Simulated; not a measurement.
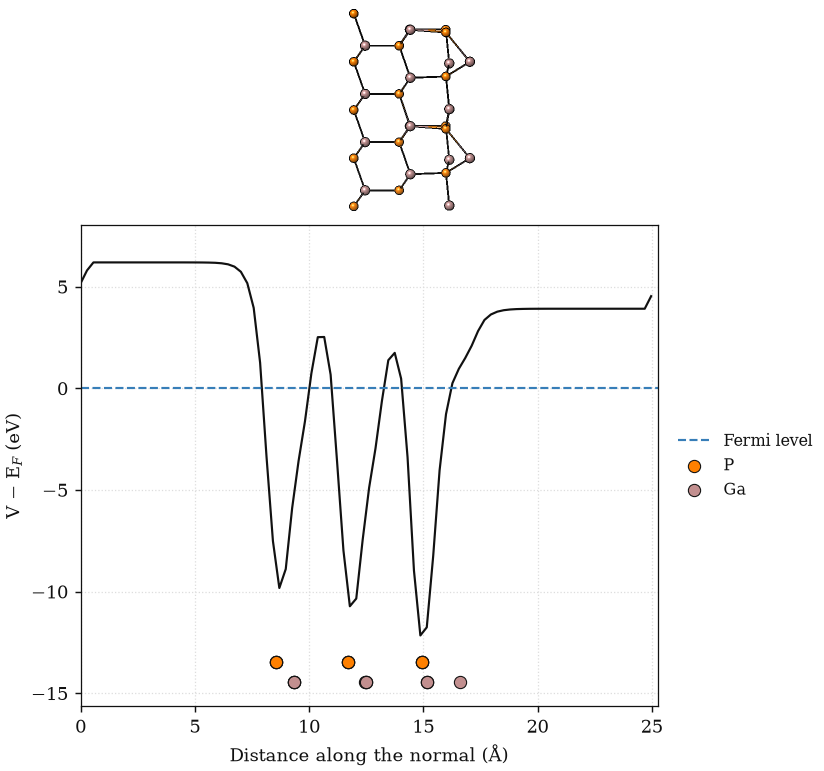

Plane-averaged electrostatic potential energy of an electron across the slab; circles at the bottom mark the heights of the atoms. The structure is drawn too.

The input:

```
crystal:
  lattice:
    - [7.7015734665, 0.0, 0.0]
    - [-3.8507867332, 6.6697582711, 0.0]
    - [0.0, 0.0, 25.2536469535]
  atoms:
    - { symbol: P, position: [0.5, 0.0, 0.3167859286] }
    - { symbol: P, position: [0.5, 0.5, 0.3167859286] }
    - { symbol: P, position: [0.0, 0.0, 0.3167859286] }
    - { symbol: P, position: [0.0, 0.5, 0.3167859286] }
    - { symbol: Ga, position: [0.1666666667, 0.8333333333, 0.3479116726] }
    - { symbol: Ga, position: [0.1666666667, 0.3333333333, 0.3479116726] }
    - { symbol: Ga, position: [0.6666666667, 0.8333333333, 0.3479116726] }
    - { symbol: Ga, position: [0.6666666667, 0.3333333333, 0.3479116726] }
    - { symbol: P, position: [0.6666666667, 0.8333333333, 0.4412889046] }
    - { symbol: P, position: [0.6666666667, 0.3333333333, 0.4412889046] }
    - { symbol: P, position: [0.1666666667, 0.8333333333, 0.4412889046] }
    - { symbol: P, position: [0.1666666667, 0.3333333333, 0.4412889046] }
    - { symbol: Ga, position: [0.3320105546, 0.666101995, 0.4717403176] }
    - { symbol: Ga, position: [0.3333940788, 0.1666090941, 0.4704247363] }
    - { symbol: Ga, position: [0.8340701842, 0.665957486, 0.4717698299] }
    - { symbol: Ga, position: [0.8338980336, 0.1679848143, 0.4717121212] }
    - { symbol: P, position: [0.8479705844, 0.6521523142, 0.5693233329] }
    - { symbol: P, position: [0.8476002393, 0.1955602047, 0.5692211339] }
    - { symbol: P, position: [0.3043621523, 0.6522410741, 0.56932501] }
    - { symbol: P, position: [0.3334725415, 0.1664504746, 0.5689419307] }
    - { symbol: Ga, position: [0.5084364222, 0.5167237166, 0.5783961613] }
    - { symbol: Ga, position: [0.5083947504, -0.0085034835, 0.5786484689] }
    - { symbol: Ga, position: [-0.0002725194, 0.4997564023, 0.6348140702] }
    - { symbol: Ga, position: [-0.0167947785, -0.0083547863, 0.5784096787] }
basis:
  ecutwfc: 420
kpoints:
  mp_grid: { grid: [3, 3, 1] }
hamiltonian:
  xc: pbe
  dispersion: d3bj
scf:
  occupations: { method: gaussian, width: 0.05 }
output:
  forces: true
  eigenvalues: true
  write_density: true
  volumetric_format: npy
efield:
  axis: 3
  dipole_correction: true
  ramp_width: 0.04
```

Launched with:
```bash
dft run input.yaml --threads 4 --pin off --max-ram 10240MiB --backend cpu --events-out ev --progress --plain --runs-dir out
```

Q: What is the work function?

A: The work function is 3.91 eV at the right face and 6.19 eV at the left.

Q: Do the two faces differ, and what does that say about the slab's dipole?

A: The vacuum level is 2.28 eV higher at the left than at the right, so the slab carries a dipole along its normal; the ramp in the vacuum, at or near the edge of the plot, is the dipole correction that keeps each side flat.

Q: How thick are slab and vacuum?

A: The outermost atoms are 8.0 Å apart, which leaves 17.2 Å of vacuum in a cell 25.3 Å high.

The atoms aren't at rest in this cell (largest force 0.6 eV/Å), so the relaxed material can differ.

Run time: the PBE+D3(BJ) single point behind this (24 atoms in its input) took 28 s of wall time on 4 threads of Intel Xeon Platinum 8488C (Sapphire Rapids), with a peak memory of 3.1 GiB. The host was shared, and the program was a development build.
